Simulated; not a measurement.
**C8H6S: single points with varied inputs**

Aim: run C8H6S under a spread of inputs, and see what each costs and gives.

Computed with an electronic-structure code, Gaussian basis. Level: the settings change from run to run.

## 1. The molecule

The geometry comes from an earlier relaxation with PBE0-D4 in a triple-zeta def2 set; it is a stationary point, not always the lowest conformer.

15 atoms, charge 0, spin multiplicity 1.

Atoms are counted from 1 here; the program's logs count them from 0.

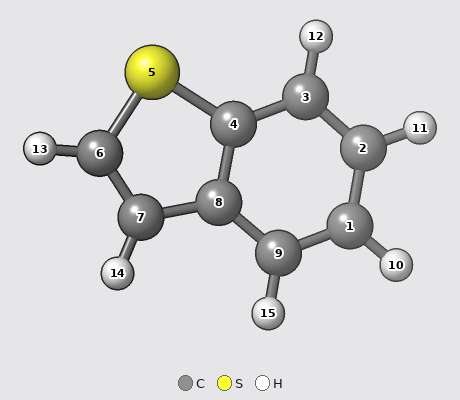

The geometry (carbon grey, sulfur yellow, hydrogen white); atoms are numbered from 1 in the order of the file.

## 2. SPW92/pcseg-2

Set apart from the defaults: the search for lower states set to light.

Input file in.yaml:

```yaml
crystal:
  periodic: [false, false, false]
  atoms:
    - {symbol: C, position_ang: [-0.546888, -1.662224, 1.062678]}
    - {symbol: C, position_ang: [0.786793, -1.894720, 0.707094]}
    - {symbol: C, position_ang: [1.494652, -0.967753, -0.029569]}
    - {symbol: C, position_ang: [0.849389, 0.204971, -0.410635]}
    - {symbol: S, position_ang: [1.507733, 1.511643, -1.327686]}
    - {symbol: C, position_ang: [0.021622, 2.376783, -1.247581]}
    - {symbol: C, position_ang: [-0.940329, 1.719496, -0.560823]}
    - {symbol: C, position_ang: [-0.492627, 0.456689, -0.062113]}
    - {symbol: C, position_ang: [-1.185729, -0.501480, 0.685556]}
    - {symbol: H, position_ang: [-1.080944, -2.406422, 1.641857]}
    - {symbol: H, position_ang: [1.270567, -2.814623, 1.013993]}
    - {symbol: H, position_ang: [2.527093, -1.148634, -0.304371]}
    - {symbol: H, position_ang: [-0.053979, 3.342803, -1.724458]}
    - {symbol: H, position_ang: [-1.938293, 2.108693, -0.407052]}
    - {symbol: H, position_ang: [-2.219068, -0.325235, 0.963082]}
basis:
  gaussian: {orbitals: pcseg-2}
hamiltonian: {xc: {name: SPW92}}
scf: {lower_state_search: light}
output: {forces: true}
```

Launch:

```console
$ dft run in.yaml --threads 2 --pin off --events-out ev --progress --plain --max-ram 32768MiB --backend cuda --devices 0, --max-vram 18GiB
```

The log of the run (excerpt; [...] marks lines left out):

```text
Functional definition: SPW92
  name "SPW92"
  cite "Dirac, Proc. Camb. Phil. Soc. 26, 376 (1930) doi:10.1017/S0305004100016108"
  cite "Slater, Phys. Rev. 81, 385 (1951) doi:10.1103/PhysRev.81.385"
  cite "Perdew & Wang, Phys. Rev. B 45, 13244 (1992) doi:10.1103/PhysRevB.45.13244"
[...]
1842 factors; their error is unknown
[...]
mean field -19118.62916379 eV, -702.5966626970 hartree, gradient 4.0e-5 eV, S^2 0.000000; 0 other end points of the search recorded, 0 dependent functions left out
[...]
reference -19118.62921601 eV, -702.5966646159 hartree; 35, 35 occupied and 323, 323 virtual orbitals, 1842 factors
Total energy: -19118.62921601 eV, -702.5966646159 hartree
Atom 0 at    -0.546888    -1.662224     1.062678 Å, force     0.233410     0.224249    -0.200535 eV/Å
Atom 1 at     0.786793    -1.894720     0.707094 Å, force    -0.228300     0.296756    -0.073126 eV/Å
Atom 2 at     1.494652    -0.967753    -0.029569 Å, force    -0.356089     0.141447     0.053427 eV/Å
Atom 3 at     0.849389     0.204971    -0.410635 Å, force     0.116662    -0.040137    -0.020792 eV/Å
Atom 4 at     1.507733     1.511643    -1.327686 Å, force    -0.117316    -0.008325     0.046553 eV/Å
Atom 5 at     0.021622     2.376783    -1.247581 Å, force     0.209636    -0.278492     0.069959 eV/Å
Atom 6 at    -0.940329     1.719496    -0.560823 Å, force     0.285272    -0.431815     0.123620 eV/Å
Atom 7 at    -0.492627     0.456689    -0.062113 Å, force    -0.178284     0.204642    -0.043199 eV/Å
Atom 8 at    -1.185729    -0.501480     0.685556 Å, force     0.370961    -0.030504    -0.116685 eV/Å
Atom 9 at    -1.080944    -2.406422     1.641857 Å, force    -0.166226    -0.234928     0.181999 eV/Å
Atom 10 at     1.270567    -2.814623     1.013993 Å, force     0.153029    -0.287931     0.095519 eV/Å
Atom 11 at     2.527093    -1.148634    -0.304371 Å, force     0.336214    -0.058404    -0.089731 eV/Å
Atom 12 at    -0.053979     3.342803    -1.724458 Å, force    -0.005107     0.314411    -0.162229 eV/Å
Atom 13 at    -1.938293     2.108693    -0.407052 Å, force    -0.323297     0.120509     0.052769 eV/Å
Atom 14 at    -2.219068    -0.325235     0.963082 Å, force    -0.330566     0.068521     0.082449 eV/Å
Dipole moment:    -0.103629     0.031865     0.020423 e Å
```

It took 12 s on 1 × H100 (card shared with other runs) with 2 threads of AMD EPYC 7R13, shared host; peak host memory 0.86 GiB.

Largest force 0.532 eV/Å, dipole 0.53 D.

## 3. revPBE/pcseg-2

Options: D3(BJ) dispersion.

Edit in.yaml of step 2 so:

```diff
@@ -20,4 +20,2 @@
   gaussian: {orbitals: pcseg-2}
-hamiltonian: {xc: {name: SPW92}}
-scf: {lower_state_search: light}
-output: {forces: true}
+hamiltonian: {xc: {name: revPBE}, dispersion: d3bj}
```

Launched as before.

The log of the run:

```text
Functional definition: revPBE
  name "revPBE"
  cite "Zhang & Yang, Phys. Rev. Lett. 80, 890 (1998) doi:10.1103/PhysRevLett.80.890"
  cite "Perdew, Burke & Ernzerhof, Phys. Rev. Lett. 77, 3865 (1996) doi:10.1103/PhysRevLett.77.3865"
  parameter kappa = 1.245
  parameter beta = 0.06672455060314922
  exchange = pbe_x(kappa = kappa, mu = beta*pi^2/3)
  correlation = pbe_c(beta = beta)
1842 factors; their error is unknown
mean field evaluation 1: about -19198.6903 eV, gradient 1.1e2 eV
mean field evaluation 2: about -18924.0406 eV, gradient 3.2e2 eV
mean field evaluation 4: about -19217.1103 eV, gradient 6.4e1 eV
mean field evaluation 8: about -19228.6029 eV, gradient 7.4e-1 eV
mean field evaluation 16: about -19228.4831 eV, gradient 1.6e-2 eV
mean field -19228.48305642 eV, -706.6337187897 hartree, gradient 5.6e-5 eV, S^2 0.000000; 0 other end points of the search recorded, 0 dependent functions left out
reference -19228.48312688 eV, -706.6337213788 hartree; 35, 35 occupied and 323, 323 virtual orbitals, 1842 factors
Total energy: -19229.75162476 eV, -706.6803378163 hartree
```

Run time: 9.5 s. Hardware: 1 × H100 (card shared with other runs) with 2 threads of AMD EPYC 7R13, shared host; peak host memory 0.87 GiB.

## 4. HSE06/6-31++G**

Edit in.yaml of step 3 so:

```diff
@@ -19,3 +19,4 @@
 basis:
-  gaussian: {orbitals: pcseg-2}
-hamiltonian: {xc: {name: revPBE}, dispersion: d3bj}
+  gaussian: {orbitals: "6-31++G**"}
+hamiltonian: {xc: {name: HSE06}}
+output: {forces: true}
```

Launch:

```console
$ dft run in.yaml --threads 2 --pin off --events-out ev --progress --plain --max-ram 32768MiB --backend cpu
```

The log of the run (excerpt; [...] marks lines left out):

```text
Functional definition: HSE06
  name "HSE06"
  cite "Heyd, Scuseria & Ernzerhof, J. Chem. Phys. 118, 8207 (2003) doi:10.1063/1.1564060"
  cite "Krukau, Vydrov, Izmaylov & Scuseria, J. Chem. Phys. 125, 224106 (2006) doi:10.1063/1.2404663"
  cite "Heyd & Scuseria, J. Chem. Phys. 120, 7274 (2004) doi:10.1063/1.1668634"
  cite "Ernzerhof & Perdew, J. Chem. Phys. 109, 3313 (1998) doi:10.1063/1.476928"
  cite "Perdew, Burke & Ernzerhof, Phys. Rev. Lett. 77, 3865 (1996) doi:10.1103/PhysRevLett.77.3865"
  parent pbe
[...]
  # The whole range is PBE's own exchange, as in plane waves. The composition of these papers is wPBEh.
[...]
1879 factors; integrals over basis functions are off by at most 1.3e-3 eV
193 factors; integrals over basis functions are off by at most 8.0e-7 eV
[...]
Atom 5 at     0.021622     2.376783    -1.247581 Å, force    -0.037432     0.275417    -0.130638 eV/Å
Atom 6 at    -0.940329     1.719496    -0.560823 Å, force    -0.295814     0.028306     0.091351 eV/Å
Atom 7 at    -0.492627     0.456689    -0.062113 Å, force    -0.063062     0.032222     0.005541 eV/Å
Atom 8 at    -1.185729    -0.501480     0.685556 Å, force    -0.241301     0.078491     0.045371 eV/Å
Atom 9 at    -1.080944    -2.406422     1.641857 Å, force    -0.046364    -0.065373     0.050691 eV/Å
Atom 10 at     1.270567    -2.814623     1.013993 Å, force     0.041729    -0.080420     0.027067 eV/Å
Atom 11 at     2.527093    -1.148634    -0.304371 Å, force     0.090849    -0.018611    -0.022754 eV/Å
Atom 12 at    -0.053979     3.342803    -1.724458 Å, force    -0.007446     0.087373    -0.042964 eV/Å
Atom 13 at    -1.938293     2.108693    -0.407052 Å, force    -0.079594     0.033768     0.010891 eV/Å
Atom 14 at    -2.219068    -0.325235     0.963082 Å, force    -0.087610     0.015001     0.023501 eV/Å
Dipole moment:    -0.125854     0.015565     0.036873 e Å
```

Run time: 14 s. Hardware: 2 threads of AMD EPYC 7R13, shared host; peak memory 0.8 GiB.

Largest force 0.569 eV/Å, dipole 0.63 D.

## 5. r2SCAN/6-31G*

Options: atoms shaken by 0.08 Å.

Input file in.yaml:

```yaml
crystal:
  periodic: [false, false, false]
  atoms:
    - {symbol: C, position_ang: [-0.533951, -1.695617, 1.168618]}
    - {symbol: C, position_ang: [0.775613, -2.004453, 0.665968]}
    - {symbol: C, position_ang: [1.288967, -0.897684, 0.103897]}
    - {symbol: C, position_ang: [0.772766, 0.116269, -0.331964]}
    - {symbol: S, position_ang: [1.364185, 1.576176, -1.446364]}
    - {symbol: C, position_ang: [0.153125, 2.389935, -1.350388]}
    - {symbol: C, position_ang: [-0.907794, 1.704255, -0.565583]}
    - {symbol: C, position_ang: [-0.462357, 0.425296, -0.075043]}
    - {symbol: C, position_ang: [-1.110984, -0.417798, 0.774337]}
    - {symbol: H, position_ang: [-1.152388, -2.305517, 1.673345]}
    - {symbol: H, position_ang: [1.312397, -2.886146, 0.969916]}
    - {symbol: H, position_ang: [2.595400, -1.025568, -0.226540]}
    - {symbol: H, position_ang: [-0.059183, 3.207885, -1.570813]}
    - {symbol: H, position_ang: [-1.800651, 2.114047, -0.433456]}
    - {symbol: H, position_ang: [-2.294056, -0.257878, 0.937395]}
basis:
  gaussian: {orbitals: "6-31G*"}
hamiltonian: {xc: {name: r2SCAN}}
```

Same command.

The log of the run:

```text
Functional definition: r2SCAN
  name "r2SCAN"
  cite "Furness, Kaplan, Ning, Perdew & Sun, J. Phys. Chem. Lett. 11, 8208 (2020) doi:10.1021/acs.jpclett.0c02405"
  cite "Furness, Kaplan, Ning, Perdew & Sun, J. Phys. Chem. Lett. 11, 9248 (2020) doi:10.1021/acs.jpclett.0c03077"
  parent r2scan
  parameter k0 = 0.174
  parameter k1 = 0.065
  parameter a1 = 4.9479
  exchange = r2scan_x(k0 = k0, k1 = k1, a1 = a1)
  correlation = r2scan_c
1770 factors; their error is unknown
mean field evaluation 1: about -19201.1616 eV, gradient 7.6e1 eV
mean field evaluation 2: about -19170.2375 eV, gradient 1.3e2 eV
mean field evaluation 4: about -19215.1003 eV, gradient 2.1e1 eV
mean field evaluation 8: about -19216.3223 eV, gradient 1.5e-1 eV
mean field evaluation 16: about -19216.1709 eV, gradient 2.7e-3 eV
mean field -19216.17094001 eV, -706.1812568569 hartree, gradient 6.9e-5 eV, S^2 0.000000; 0 other end points of the search recorded, 0 dependent functions left out
reference -19216.17094858 eV, -706.1812571720 hartree; 35, 35 occupied and 116, 116 virtual orbitals, 1770 factors
Total energy: -19216.17094858 eV, -706.1812571720 hartree
```

It took 7 s on 2 threads of AMD EPYC 7R13, shared host; peak memory 0.27 GiB.

## 6. B97/STO-3G

Set apart from the defaults: the search for lower states set to full.

Input file in.yaml:

```yaml
crystal:
  periodic: [false, false, false]
  atoms:
    - {symbol: C, position_ang: [-0.546888, -1.662224, 1.062678]}
    - {symbol: C, position_ang: [0.786793, -1.894720, 0.707094]}
    - {symbol: C, position_ang: [1.494652, -0.967753, -0.029569]}
    - {symbol: C, position_ang: [0.849389, 0.204971, -0.410635]}
    - {symbol: S, position_ang: [1.507733, 1.511643, -1.327686]}
    - {symbol: C, position_ang: [0.021622, 2.376783, -1.247581]}
    - {symbol: C, position_ang: [-0.940329, 1.719496, -0.560823]}
    - {symbol: C, position_ang: [-0.492627, 0.456689, -0.062113]}
    - {symbol: C, position_ang: [-1.185729, -0.501480, 0.685556]}
    - {symbol: H, position_ang: [-1.080944, -2.406422, 1.641857]}
    - {symbol: H, position_ang: [1.270567, -2.814623, 1.013993]}
    - {symbol: H, position_ang: [2.527093, -1.148634, -0.304371]}
    - {symbol: H, position_ang: [-0.053979, 3.342803, -1.724458]}
    - {symbol: H, position_ang: [-1.938293, 2.108693, -0.407052]}
    - {symbol: H, position_ang: [-2.219068, -0.325235, 0.963082]}
basis:
  gaussian: {orbitals: STO-3G}
hamiltonian: {xc: {name: B97}}
scf: {lower_state_search: full}
output: {forces: true}
```

Launched as before.

The log of the run (excerpt; [...] marks lines left out):

```text
Functional definition: B97
  name "B97"
  cite "Becke, J. Chem. Phys. 107, 8554 (1997) doi:10.1063/1.475007"
[...]
      + integral(e_c_pw_opposite_spin*poly(b97_u_opposite, cos0, cos1, cos2))
753 factors; integrals over basis functions are off by at most 4.2e-5 eV
[...]
mean field -19003.88058188 eV, -698.3797300911 hartree, gradient 3.6e-5 eV, S^2 0.000000; 0 other end points of the search recorded, 0 dependent functions left out
[...]
reference -19003.88059922 eV, -698.3797307285 hartree; 35, 35 occupied and 20, 20 virtual orbitals, 753 factors
Total energy: -19003.88059922 eV, -698.3797307285 hartree
Atom 0 at    -0.546888    -1.662224     1.062678 Å, force    -0.292530    -0.502225     0.366506 eV/Å
Atom 1 at     0.786793    -1.894720     0.707094 Å, force     0.272844    -0.622045     0.226995 eV/Å
[...]
Atom 5 at     0.021622     2.376783    -1.247581 Å, force    -0.244517     0.421383    -0.132725 eV/Å
Atom 6 at    -0.940329     1.719496    -0.560823 Å, force    -0.781701     0.789828    -0.132190 eV/Å
Atom 7 at    -0.492627     0.456689    -0.062113 Å, force    -0.237955    -0.254624     0.217689 eV/Å
Atom 8 at    -1.185729    -0.501480     0.685556 Å, force    -0.714058     0.050311     0.229111 eV/Å
Atom 9 at    -1.080944    -2.406422     1.641857 Å, force    -0.303147    -0.447107     0.341643 eV/Å
Atom 10 at     1.270567    -2.814623     1.013993 Å, force     0.272761    -0.559671     0.194471 eV/Å
Atom 11 at     2.527093    -1.148634    -0.304371 Å, force     0.627631    -0.123046    -0.160208 eV/Å
Atom 12 at    -0.053979     3.342803    -1.724458 Å, force    -0.123749     0.579580    -0.258141 eV/Å
Atom 13 at    -1.938293     2.108693    -0.407052 Å, force    -0.574547     0.163388     0.120246 eV/Å
Atom 14 at    -2.219068    -0.325235     0.963082 Å, force    -0.605248     0.097316     0.165638 eV/Å
Dipole moment:     0.068307     0.113091    -0.083423 e Å
```

Run time: 6.5 s. Hardware: 2 threads of AMD EPYC 7R13, shared host.

Largest force 2.234 eV/Å, dipole 0.75 D.

(Continued in part 2 of 2.)
